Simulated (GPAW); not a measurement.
# Angle-resolved view of monolayer T-TaSe2, part 2 of 5

How far below the vacuum do the levels of monolayer T-TaSe2 lie, and where along the normal do they sit? The plain 1×1 cell leaves out the charge-density wave that the real sheet forms. Spin–orbit coupling is left out of the bands unless a step names it.

GPAW 26.7.0; DFT, PBEsol, PAW datasets of GPAW, plane waves, scalar-relativistic.

So far: Set-up; The crystal that the slab is cut from.

## Step 3: Relaxation

System of this step: TaSe2. The cell holds 3 atoms: 2 Se and 1 Ta. Its edges and angles: a = 3.493 Å, b = 3.493 Å, c = 18.270 Å, α = 90.0°, β = 90.0°, γ = 120.0°. It derives from TaSe2. How the cell was made: sheets cut from a layered crystal; 1 sheet. Regions: L1, 1 atom (1 Se); L2, 1 atom (1 Ta); L3, 1 atom (1 Se). Vacuum lies along c.

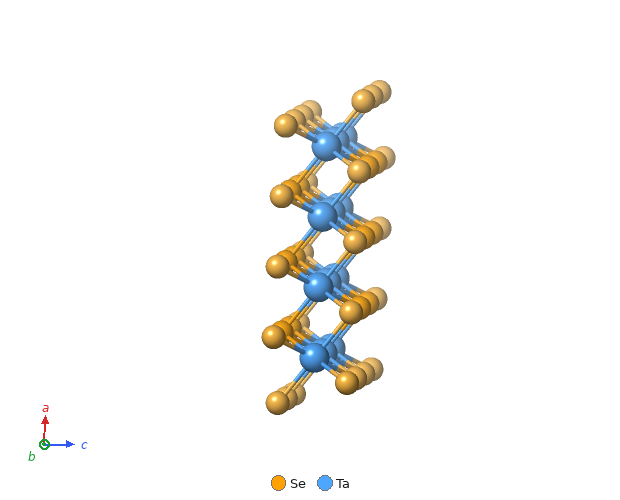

The cell of this step (selenium orange, tantalum blue). 3×2×1 cells are drawn. Some periodic images of atoms are drawn too.

Levels and vacuum steps follow bond lengths, so the atoms are relaxed first.

Contents of run.py:

```python
import json
import numpy as np
from ase import Atoms
from ase.parallel import paropen
from gpaw import GPAW, PW, FermiDirac, Mixer, MixerDif, setup_paths
from ase.constraints import FixAtoms
from ase.optimize import BFGS

setup_paths.insert(0, '.')
atoms = Atoms(['Se', 'Ta', 'Se'],
              cell=[[3.492971, 0.0, 0.0], [-1.746485, 3.025002, 0.0], [0.0, 0.0, 18.269615]],
              scaled_positions=[[0.666667, 0.333333, 0.589482], [0.0, 0.0, 0.50001], [0.333333, 0.666667, 0.410518]],
              pbc=(True, True, True),
              magmoms=[0.0, -0.6, 0.0])
params = dict(mode=PW(420),
              xc='PBEsol',
              kpts={'size': (12, 12, 1), 'gamma': True},
              occupations=FermiDirac(0.05),
              nbands=-8,
              maxiter=200,
              txt='gs.txt',
              mixer=MixerDif(0.05, 8, 80))
atoms.calc = calc = GPAW(**params)
opt = BFGS(atoms, trajectory='relax.traj', logfile='relax.log')
done = opt.run(fmax=0.03, steps=45)
atoms.get_potential_energy()
ef = calc.get_fermi_level()
nk, ns = len(calc.get_ibz_k_points()), calc.get_number_of_spins()
out = dict(free=atoms.get_potential_energy(force_consistent=True), ef=ef, nel=calc.get_number_of_electrons(), cell=atoms.cell[:], frac=atoms.get_scaled_positions(wrap=False),
           eig=[[calc.get_eigenvalues(k, s) for k in range(nk)] for s in range(ns)], forces=atoms.get_forces(apply_constraint=False), moments=atoms.get_magnetic_moments(), done=bool(done))
out['v'] = calc.get_electrostatic_potential().mean(axis=(0, 1))
with paropen('out.json', 'w') as f:
    json.dump(out, f, default=lambda a: a.tolist())
```

On the command line:

```sh
gpaw-setup -f PBEsol Se > setup.log
gpaw-setup -f PBEsol Ta > setup.log
OMP_NUM_THREADS=1 mpirun -n 4 gpaw python run.py > run.log
```

Numbers of over 12 decimals in the logs are rounded to 6 here.

Output:

```text
__  _  _
 | _ |_)|_||  |
 |__||  | ||/\| - 26.7.0

units:  Angstrom and eV
cores:  4
OpenMP: True

Versions:

Paths:

Git-hashes:

OMP_NUM_THREADS: 1

Environment variables:
  GPAW_CPUPY:          False
  GPAW_DEBUG:          False
  GPAW_MPI_BACKEND:    cgpaw
  GPAW_MPI_OPTIONS:    None
  GPAW_NO_C_EXTENSION: False
  GPAW_NO_GPU_MPI:     False
  GPAW_TRACE:          False
  GPAW_USE_GPUS:       False

Input parameters:
  mode=PW(ecut=420.0),
  kpts=MonkhorstPack(size=(12, 12, 1), gamma=True),
  maxiter=200,
  mixer=Pulay(name='pulay', nmaxold=8, beta=0.05, weight=80, sigma=0.015, g_ss=None),
  nbands=-8,
  occupations=Occupations(name='fermi-dirac', width=0.05, fixmagmom=False),
  xc=XC(name='PBEsol')

Diagonalizing LCAO Hamiltonian
Converting LCAO to pw mode

            Se

       Ta
         Se

Atoms  # Å, Bohr magnetons
|   | symbol |         x |        y |         z |    initial magnetic moments |
|---|--------|-----------|----------|-----------|-----------------------------|
| 0 |     Se |  1.746487 | 1.008333 | 10.769609 | ( 0.0000,  0.0000,  0.0000) |
| 1 |     Ta |  0.000000 | 0.000000 |  9.134990 | ( 0.0000,  0.0000, -0.6000) |
| 2 |     Se | -0.000001 | 2.016669 |  7.500006 | ( 0.0000,  0.0000,  0.0000) |

Unit cell  # Å
| periodic |         x |        y |         z |   lengths |     angles |
|----------|-----------|----------|-----------|-----------|------------|
|      yes |  3.492971 | 0.000000 |  0.000000 |  3.492971 |  90.000000 |
|      yes | -1.746485 | 3.025002 |  0.000000 |  3.492971 |  90.000000 |
|      yes |  0.000000 | 0.000000 | 18.269615 | 18.269615 | 119.999990 |

Number of symmetries: 1
Symmetry operations  # r_c * U_cc + t_c -> r_c
|   | kind |            matrix            |
|---|------|------------------------------|
| 0 |  E   |  1, 0, 0,  0, 1, 0,  0, 0, 1 |

BZ-sampling:
  Number of BZ points: 144
  Number of IBZ points: 74

  Monkhorst-Pack size: [12, 12, 1]
  Monkhorst-Pack shift: [0.041667, 0.041667, 0.0]

K-points  # in reciprocal-cell coordinates
|     |                                coordinates |     weight |
|-----|--------------------------------------------|------------|
|   0 | ( -0.00000000,  -0.00000000,   0.00000000) | 0.00694444 |
|   1 | ( -0.00000000,   0.08333333,   0.00000000) | 0.01388889 |
|   2 | ( -0.00000000,   0.16666667,   0.00000000) | 0.01388889 |
|   3 | ( -0.00000000,   0.25000000,   0.00000000) | 0.01388889 |
|   4 | ( -0.00000000,   0.33333333,   0.00000000) | 0.01388889 |
|   5 | ( -0.00000000,   0.41666667,   0.00000000) | 0.01388889 |
|   6 | ( -0.00000000,   0.50000000,   0.00000000) | 0.00694444 |
|   7 | (  0.08333333,  -0.41666667,   0.00000000) | 0.01388889 |
|   8 | (  0.08333333,  -0.33333333,   0.00000000) | 0.01388889 |
|   9 | (  0.08333333,  -0.25000000,   0.00000000) | 0.01388889 |
| ... |                                            |            |
|  73 | (  0.50000000,   0.50000000,   0.00000000) | 0.00694444 |

Plane wave coefficients: 3800
Cutoff: 420.0 eV

Spin-components: 2 (collinear spins)
Bands:           21
Projectors:      16
Spin-degeneracy: 1
Datatype:        complex128

  Storage: CPU
  Wave functions: 187_126_464 bytes (46_781_616 per core)
  Projectors: 102_474_016 bytes (25_618_504 per core)

Parallelization:
  kpt:    4
  domain: 1
  band:   1

Density:
  Valence electrons: 25.0
  Components: 2
  Grid points: [18 18 90]
  Charge: 0.0  # |e|

Potential:
  Grid points: [18 18 90]

species:
  Se:
    name:    Selenium
    Z:       34.0
    valence: 6
    core:    28
    charge:  0.0  # [|e|]
    compensation charges:
      type: gauss
      rc: 0.27  # [Å]
      lmax: 2
    cutoffs:
      filter: 1.77  # [Å]
      core: 2.67  # [Å]
    projectors
    | kind |    occ | energy [eV] | rcut [Å] |
    |------|--------|-------------|----------|
    |   4s |  2.000 |     -17.281 |    0.847 |
    |   4p |  4.000 |      -6.511 |    1.005 |
    |    s |        |       9.930 |    0.847 |
    |    p |        |      20.700 |    1.005 |
    |    d |        |       0.000 |    0.847 |

    Using partial waves for Se as LCAO basis

  Ta:
    name:    Tantalum
    Z:       73.0
    valence: 13
    core:    60
    charge:  0.0  # [|e|]
    compensation charges:
      type: gauss
      rc: 0.42  # [Å]
      lmax: 2
    cutoffs:
      filter: 2.36  # [Å]
      core: 3.45  # [Å]
    projectors
    | kind |    occ | energy [eV] | rcut [Å] |
    |------|--------|-------------|----------|
    |   5s |  2.000 |     -72.818 |    1.365 |
    |   6s |  2.000 |      -5.457 |    1.365 |
    |   5p |  6.000 |     -39.444 |    1.349 |
    |   6p |  0.000 |      -1.369 |    1.349 |
    |   5d |  3.000 |      -3.632 |    1.307 |
    |    d |        |      23.579 |    1.307 |

    Using partial waves for Ta as LCAO basis

Reference energy: -556162.803519  # eV

eigensolver:
  PPCG
  Converge bands: occupied
  niter=2

density mixing:
  Pulay-Mixer
  Linear mixing parameters: 0.05
  Old densities: 8
  Fourier metric: weight=80, sigma=0.015

occupation numbers:
  Fermi-Dirac:
    width: 0.0500  # eV

poisson solver:
  ecut: 3360.0  # eV

xc functional:
  name: PBEsol with 2 nearest neighbor stencil

Initialization done in: 2.100 s

convergence criteria:
- Maximum [total energy] change in last 3 cyles: 0.0005 eV / valence electron
- Maximum integral of absolute [dens]ity change: 0.0001 electrons / valence electron
- Maximum integral of absolute [eigenst]ate change: 4e-08 eV^2 / valence electron
maximum number of iterations: 200

SCF iterations
|iter     |     time |      energy | eigst |  dens |  magmom |
|---------|----------|-------------|-------|-------|---------|
|iter:   1|       0s |  -20.894269 | -0.00 |       |  -0.5990|
|iter:   2|       5s |  -20.840434 | -1.68 | -1.08 |  -0.5776|
|iter:   3|      11s |  -20.641804 | -1.71 | -1.12 |  -0.4558|
|iter:   4|      16s |  -20.625777 | -2.81 | -1.32 |  -0.4229|
|iter:   5|      22s |  -20.608228 | -2.19 | -1.37 |  -0.2858|
|iter:   6|      28s |  -20.624056 | -2.39 | -1.65 |  -0.1684|
|iter:   7|      33s |  -20.608645 | -2.55 | -1.77 |  -0.1337|
|iter:   8|      39s |  -20.609217 | -4.14 | -2.20 |  -0.0997|
|iter:   9|      45s |  -20.608943c| -3.80 | -2.30 |  -0.0784|
|iter:  10|      50s |  -20.609025c| -5.16 | -2.52 |  -0.0723|
|iter:  11|      56s |  -20.609197c| -5.64 | -2.59 |  -0.0622|
|iter:  12|      61s |  -20.609567c| -5.19 | -2.68 |  -0.0341|
|iter:  13|      67s |  -20.609700c| -5.45 | -2.96 |  -0.0179|
|iter:  14|      73s |  -20.609756c| -5.39 | -3.18 |  -0.0019|
|iter:  15|      78s |  -20.609756c| -6.73 | -3.85 |  -0.0016|
[...]
Local magnetic moments
|        x |        y |         z |
|----------|----------|-----------|
| 0.000000 | 0.000000 |  0.000006 |  # Se   0
| 0.000000 | 0.000000 | -0.000069 |  # Ta   1
| 0.000000 | 0.000000 |  0.000006 |  # Se   2

Fermi level: -0.435
Eigenvalues  # (at kpt = [-0.000, -0.000, 0.000])
| band index |      eig [eV] | occ [0-1] |      eig [eV] | occ [0-1] |
|------------|---------------|-----------|---------------|-----------|
[...]
|        ... |               |           |               |           |
[...]
No gap
No difference between direct/indirect transitions

Forces  # eV/Ang
|        x |        y |        z |
|----------|----------|----------|
| -0.00001 |  0.00000 | -0.04069 |  # Se   0
[...]
Force computation time: 0.282  # s

            Se

       Ta
         Se

Atoms  # Å, Bohr magnetons
|   | symbol |        x |         y |         z |    initial magnetic moments |
|---|--------|----------|-----------|-----------|-----------------------------|
| 0 |     Se | 1.746485 |  1.008334 | 10.759022 | ( 0.0000,  0.0000,  0.0000) |
| 1 |     Ta | 0.000000 | -0.000000 |  9.134775 | ( 0.0000,  0.0000, -0.0001) |
| 2 |     Se | 0.000001 |  2.016668 |  7.511014 | ( 0.0000,  0.0000,  0.0000) |

Unit cell  # Å
| periodic |         x |        y |         z |   lengths |     angles |
|----------|-----------|----------|-----------|-----------|------------|
|      yes |  3.492971 | 0.000000 |  0.000000 |  3.492971 |  90.000000 |
|      yes | -1.746485 | 3.025002 |  0.000000 |  3.492971 |  90.000000 |
|      yes |  0.000000 | 0.000000 | 18.269615 | 18.269615 | 119.999990 |

Initialization done in: 0.883 s

convergence criteria:
- Maximum [total energy] change in last 3 cyles: 0.0005 eV / valence electron
- Maximum integral of absolute [dens]ity change: 0.0001 electrons / valence electron
- Maximum integral of absolute [eigenst]ate change: 4e-08 eV^2 / valence electron
maximum number of iterations: 200

SCF iterations
|iter     |     time |      energy | eigst |  dens |  magmom |
|---------|----------|-------------|-------|-------|---------|
|iter:   1|     172s |  -20.613251c| -3.48 |       |  -0.0000|
[...]
|iter:   8|     211s |  -20.609937c| -6.53 | -3.71 |  -0.0000|
|iter:   9|     217s |  -20.609935c| -6.79 | -3.88 |  -0.0000|
|iter:  10|     219s |  -20.609935c| -7.54c| -4.51c|  -0.0000|

Converged in 10 steps
SCF loop duration: 52.367 s (5.237 s/step)
Energy contributions relative to reference atoms: (reference = -556162.803519)

Energy contributions:
  Kinetic:          21.188799
  Coulomb:         -22.513978
  Zero:             -0.376688
  External:          0.000000
  Xc:              -18.901935
  Entropy:          -0.012265
  Spinorbit:         0.000000
  ----------------------------
  Free energy:     -20.616067
  Extrapolated:    -20.609935

dipole moment: (-18.824698, 10.868421, -0.000149)  # |e|*Ang

Total magnetic moment: (0.000000, 0.000000, -0.000010)

Local magnetic moments
|        x |        y |         z |
|----------|----------|-----------|
[...]
Fermi level: -0.432
Eigenvalues  # (at kpt = [-0.000, -0.000, 0.000])
| band index |      eig [eV] | occ [0-1] |      eig [eV] | occ [0-1] |
|------------|---------------|-----------|---------------|-----------|
[...]
|        ... |               |           |               |           |
[...]
No gap
No difference between direct/indirect transitions

Forces  # eV/Ang
|        x |        y |        z |
|----------|----------|----------|
[...]
|  0.00000 | -0.00000 |  0.00514 |  # Ta   1
| -0.00000 |  0.00000 | -0.07177 |  # Se   2

Force computation time: 0.285  # s

            Se

       Ta
         Se

Atoms  # Å, Bohr magnetons
|   | symbol |         x |        y |         z |    initial magnetic moments |
|---|--------|-----------|----------|-----------|-----------------------------|
| 0 |     Se |  1.746486 | 1.008334 | 10.763568 | ( 0.0000,  0.0000,  0.0000) |
| 1 |     Ta | -0.000000 | 0.000000 |  9.134869 | ( 0.0000,  0.0000, -0.0000) |
| 2 |     Se | -0.000000 | 2.016668 |  7.506286 | ( 0.0000,  0.0000,  0.0000) |

Unit cell  # Å
| periodic |         x |        y |         z |   lengths |     angles |
|----------|-----------|----------|-----------|-----------|------------|
|      yes |  3.492971 | 0.000000 |  0.000000 |  3.492971 |  90.000000 |
|      yes | -1.746485 | 3.025002 |  0.000000 |  3.492971 |  90.000000 |
|      yes |  0.000000 | 0.000000 | 18.269615 | 18.269615 | 119.999990 |

Initialization done in: 0.887 s

convergence criteria:
- Maximum [total energy] change in last 3 cyles: 0.0005 eV / valence electron
- Maximum integral of absolute [dens]ity change: 0.0001 electrons / valence electron
- Maximum integral of absolute [eigenst]ate change: 4e-08 eV^2 / valence electron
maximum number of iterations: 200

SCF iterations
|iter     |     time |      energy | eigst |  dens |  magmom |
|---------|----------|-------------|-------|-------|---------|
|iter:   1|     226s |  -20.611620c| -3.87 |       |  -0.0000|
|iter:   2|     231s |  -20.611213c| -5.55 | -2.75 |  -0.0000|
|iter:   3|     237s |  -20.610633c| -4.64 | -2.87 |  -0.0000|
|iter:   4|     242s |  -20.610312c| -4.85 | -3.10 |  -0.0000|
|iter:   5|     248s |  -20.610292c| -6.00 | -3.56 |  -0.0000|
|iter:   6|     254s |  -20.610273c| -6.43 | -3.47 |  -0.0000|
|iter:   7|     259s |  -20.610260c| -6.29 | -3.68 |  -0.0000|
|iter:   8|     265s |  -20.610260c| -7.59c| -4.00 |  -0.0000|
|iter:   9|     270s |  -20.610260c| -7.33 | -4.07c|  -0.0000|
|iter:  10|     273s |  -20.610260c| -8.17c| -4.74c|  -0.0000|

Converged in 10 steps
SCF loop duration: 52.274 s (5.227 s/step)
Energy contributions relative to reference atoms: (reference = -556162.803519)

Energy contributions:
  Kinetic:          20.456081
  Coulomb:         -21.888698
  Zero:             -0.376391
  External:          0.000000
  Xc:              -18.795078
  Entropy:          -0.012346
  Spinorbit:         0.000000
  ----------------------------
  Free energy:     -20.616434
  Extrapolated:    -20.610260

dipole moment: (18.825291, -10.868727, 0.000269)  # |e|*Ang

Total magnetic moment: (0.000000, 0.000000, -0.000001)

Local magnetic moments
|        x |        y |         z |
|----------|----------|-----------|
| 0.000000 | 0.000000 |  0.000000 |  # Se   0
| 0.000000 | 0.000000 | -0.000001 |  # Ta   1
| 0.000000 | 0.000000 |  0.000000 |  # Se   2

Fermi level: -0.434
Eigenvalues  # (at kpt = [-0.000, -0.000, 0.000])
| band index |      eig [eV] | occ [0-1] |      eig [eV] | occ [0-1] |
|------------|---------------|-----------|---------------|-----------|
[...]
|        ... |               |           |               |           |
[...]
|         13 |        -0.320 |     0.094 |        -0.320 |     0.094 |
|         14 |        -0.235 |     0.019 |        -0.235 |     0.019 |
|         15 |         3.420 |     0.000 |         3.420 |     0.000 |
|         16 |         3.584 |     0.000 |         3.584 |     0.000 |
|         17 |         3.584 |     0.000 |         3.584 |     0.000 |
|         18 |         4.062 |     0.000 |         4.062 |     0.000 |
|         19 |         4.365 |     0.000 |         4.365 |     0.000 |
|         20 |         4.812 |     0.000 |         4.812 |     0.000 |

No gap
No difference between direct/indirect transitions

Forces  # eV/Ang
|        x |        y |        z |
|----------|----------|----------|
| -0.00000 |  0.00000 |  0.00888 |  # Se   0
|  0.00000 | -0.00000 |  0.00132 |  # Ta   1
|  0.00000 | -0.00000 | -0.01014 |  # Se   2

Force computation time: 0.284  # s

timing:  # [seconds]
  Total:  281.328  # ━━━━━━━━━━━━━━━━━━━━━━━━━━━━━━━━━━━━━━━━━━━━━━━━━━━━━━━━
  Init:     1.661  # ╸
  SCF:    273.851  # ━━━━━━━━━━━━━━━━━━━━━━━━━━━━━━━━━━━━━━━━━━━━━━━━━━━━━━╸
  Forces:   1.420  # ╸
  Move:     3.540  # ╸

Max RSS: 287.770  # MiB
```

It took 4.7 min on 4 MPI ranks of Arm Neoverse V1, shared host; 19 min of CPU time.

Step by step:

```csv
step,energy less that of the first step (eV),largest force (eV/Å)
1,0.0000,0.0809
2,-0.0002,0.0546
3,-0.0004,0.0407
4,-0.0002,0.0718
5,-0.0005,0.0101
```

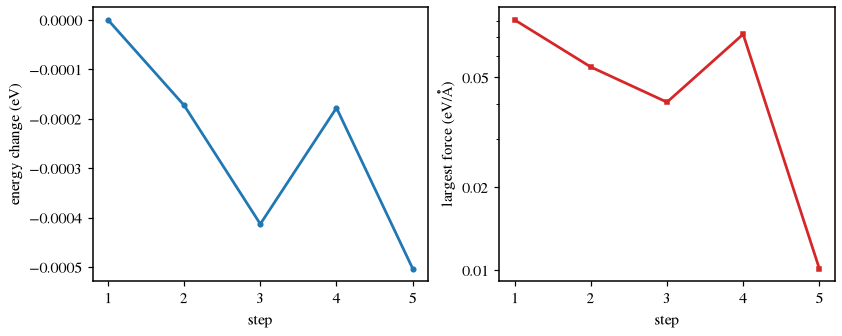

Energy and largest force along the relaxation.

The relaxed structure:

```xyz
3
Lattice="3.4930 0.0000 0.0000 -1.7465 3.0250 0.0000 0.0000 0.0000 18.2696" Properties=species:S:1:pos:R:3
Se    1.7465    1.0083   10.7636
Ta    0.0000    0.0000    9.1349
Se    0.0000    2.0167    7.5063
```

Numbers from this step:

```
free energy               : -20.62 eV
Fermi energy              : -0.4335 eV
work function, upper face : 4.717 eV
work function, lower face : 4.717 eV
```

First to last step the energy falls by 0.001 eV; the largest move, 0.006 Å, is that of Se3.

(Part 2 of 5 ends here.)

[Logs are printed without paths, hosts, clocks, repeated set-up lines and the standing remarks that a program may print on its own settings, such as how far it seeks lower states.]

[Hosts, paths, dates, database ids (printed as entryN), source tags and the programs' standing remarks are cut or masked in the printed files.]

[Maps of the electrostatic potential energy from the unnamed code leave out the sawtooth potential of an applied field or a dipole correction, so their vacuum need not be flat; work functions include it.]
